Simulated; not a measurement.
The system is FeCo, space group Cmmm.

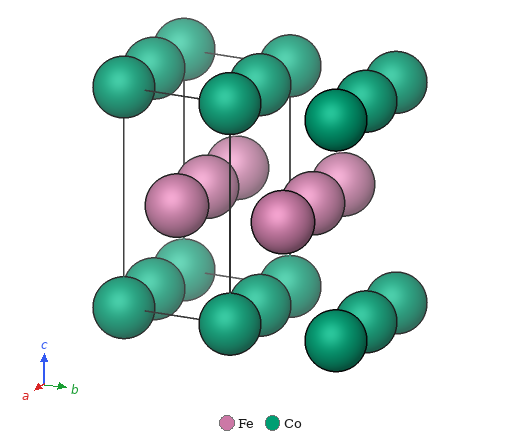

The structure (iron pink, cobalt teal). 1×2×1 cells are drawn. Some periodic images of atoms are drawn too.

Symmetry: Cmmm, No. 65, orthorhombic system. The conventional cell has a = 2.833 Å, b = 4.014 Å, c = 3.995 Å, α = 90.00°, β = 90.00°, γ = 90.00°. Nearest to Fe lie 4 Co at 2.45 Å and 4 Fe at 2.46 Å. Co has 4 Fe at 2.45 Å and 4 Co at 2.46 Å nearest. Farther neighbours are not listed.

```yaml
crystal:
  lattice:
    - [2.83345, -4.01450, 0.00000]
    - [2.83345, 0.00000, 0.00000]
    - [0.00000, 0.00000, 3.99452]
  atoms:
    - { symbol: Fe, position: [0.00000, 0.50000, 0.50000] }
    - { symbol: Fe, position: [0.50000, 0.50000, 0.50000] }
    - { symbol: Co, position: [0.00000, 0.00000, 0.00000] }
    - { symbol: Co, position: [0.50000, 0.00000, 0.00000] }
```

Level of theory: PBEsol; plane-wave spin-polarised DFT, collinear, default PAW files, self-consistent single point. Run with cutoff 420 eV, 8×16×10 k-mesh, Fermi-Dirac occupations, smearing width 0.15 eV, initial order antiferro q=(1/2,1/2,0) +--+, supercell matrix ([2, 0, 0], [1, 1, 0], [0, 0, 1]), start orbitals atoms, starting moments 2.8 -2.8 -2 2 μB. The run is spin-polarised. Functional: PBEsol. The cell is a computed entry of a database, at its computed volume; whether it is the phase that this substance takes at low temperature was not checked, so the results belong to this structure alone.

In doubt: warnings of the run leave room for a lower electronic state, so energies may not be the lowest and differences between runs may mislead.

Predict the site moment.

The site moments add up to -8.75 μB, near the cell's -8.58 μB; the space between the atoms is polarised against them. Symmetry leaves 2 kinds of site among the 4 atoms, and equivalent atoms carry values of equal size. Of the site moment by atom, the largest in size is -2.57 μB, on Fe2.

Site moment by atom:

```
atom  site moment (μB)
 Fe1             -2.57
 Fe2             -2.57
 Co3             -1.81
 Co4             -1.81
```

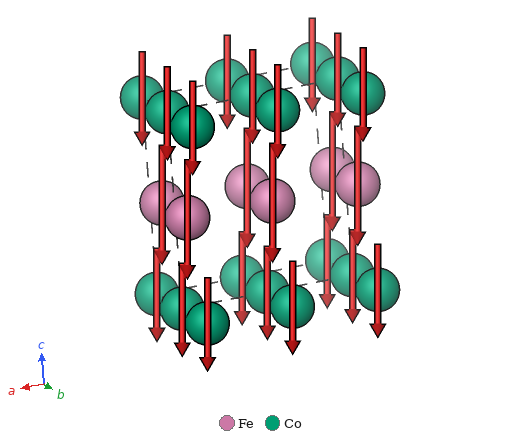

Site moment as arrows, the longest 2.57 μB. Up and down stand for the sign. Arrows give size and sign along the axis of quantisation, drawn up and down the page. 1×2×1 cells are drawn.

Measured cost: 74 s on 2 threads of Arm Neoverse V2, shared host (SCF, PBEsol, spin-polarised, FeCo, 4 atoms, k-mesh 8×16×10, cutoff 420 eV).

[Logs and program files are shortened in this print: banners, set-up blocks, solver, clock and traceback lines can be left out without a mark of their own.]

[Logs are printed without paths, hosts, clocks, repeated set-up lines and the standing remarks that a program may print on its own settings, such as how far it seeks lower states.]

[Hosts, paths, dates, database ids (printed as entryN), source tags and the programs' standing remarks are cut or masked in the printed files.]

[Where a cell is said to come from a database of computed structures, the database is the Materials Project.]
